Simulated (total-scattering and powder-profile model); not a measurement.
# Lines and peaks in the powder pattern of CdPS₃

CdPS₃, monoclinic, space group C2/m (No. 12), a = 6.254 Å, b = 10.831 Å, c = 7.085 Å and β = 106.5° (computed by DFT). The scan is simulated, not measured: kinematic lines for Mo Kα₁ and Kα₂ radiation, an instrument's peak width, crystallites of 25 nm and a microstrain of 0.05 %, a background and counting noise; each point is the mean of two steps.

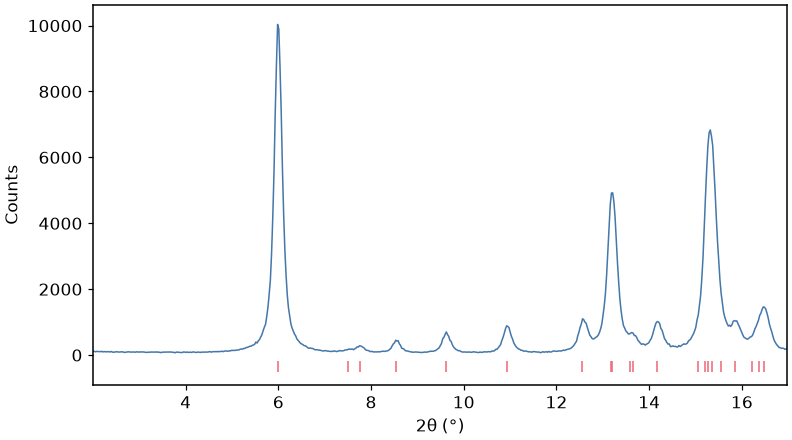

The ticks mark the lines that reach 0.4 % of the strongest. Of the 13 that reach 3 % of the strongest, ten form maxima of their own and three merge with neighbours. The highest peak, at 6.00°, is (001) with d = 6.792 Å. Kα₂ sets a second peak of half the height beside each line, 0.10° higher for (132̄) at 16.5°, where a line is 0.20° wide, so that the two merge.
